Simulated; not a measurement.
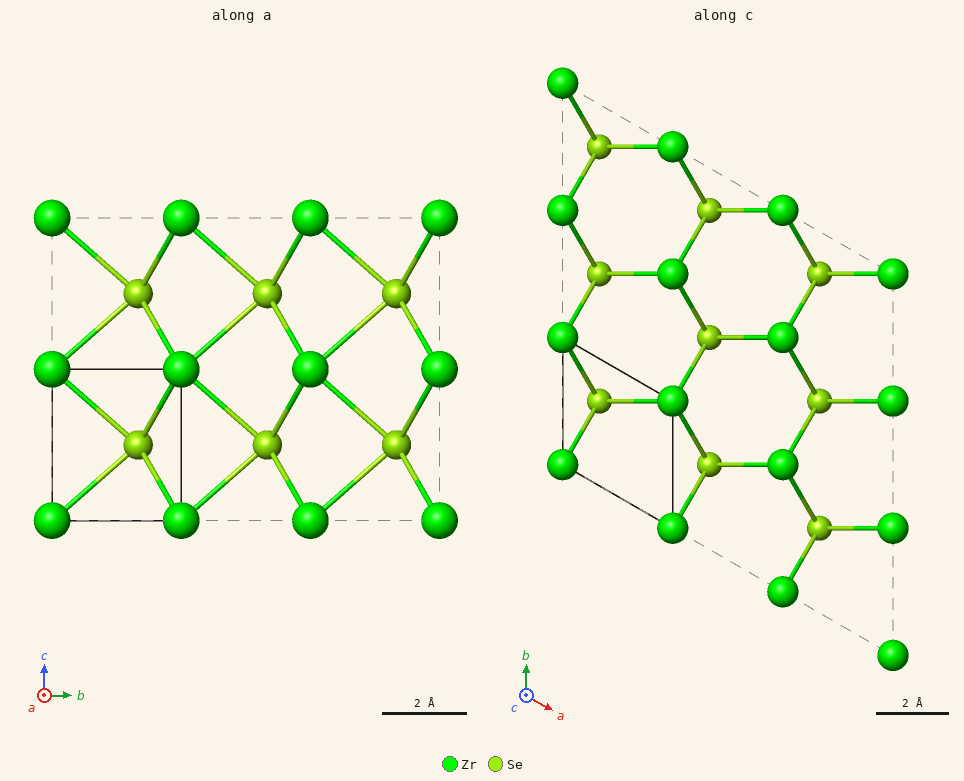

This ball-and-stick model is shown along the a axis and along the c axis. The solid frame is a single conventional unit cell within a 3×3×2 block.

ZrSe, space group P-6m2 (No. 187), a = 3.58 Å, b = 3.58 Å, c = 3.63 Å, α = 90.00°, β = 90.00°, γ = 120.00°.

Method used: unnamed code, DFT PBE, scalar-relativistic, plane waves, PAW. It ran with cutoff 420 eV, k-point mesh 15×15×12, Gaussian smearing of 0.1 eV, no spin polarisation.

Question: What does the calculation say: metal or gapped?

Answer: A metal: bands cross the Fermi level.

Question: What is the computed pressure?

Answer: The computed pressure is 0.4 GPa (compressed: it would expand).

Starting structure: a structure listed in the Materials Project. Earlier steps of the study may have refined or changed the cell and positions. It was run through an electronic-structure code as a DFT input.

Timing: the PBE single point behind this (2 atoms in its input) took 10 s of wall time on one thread of Intel Xeon Platinum 8488C (Sapphire Rapids). The host was shared with other jobs. The program was a development build.
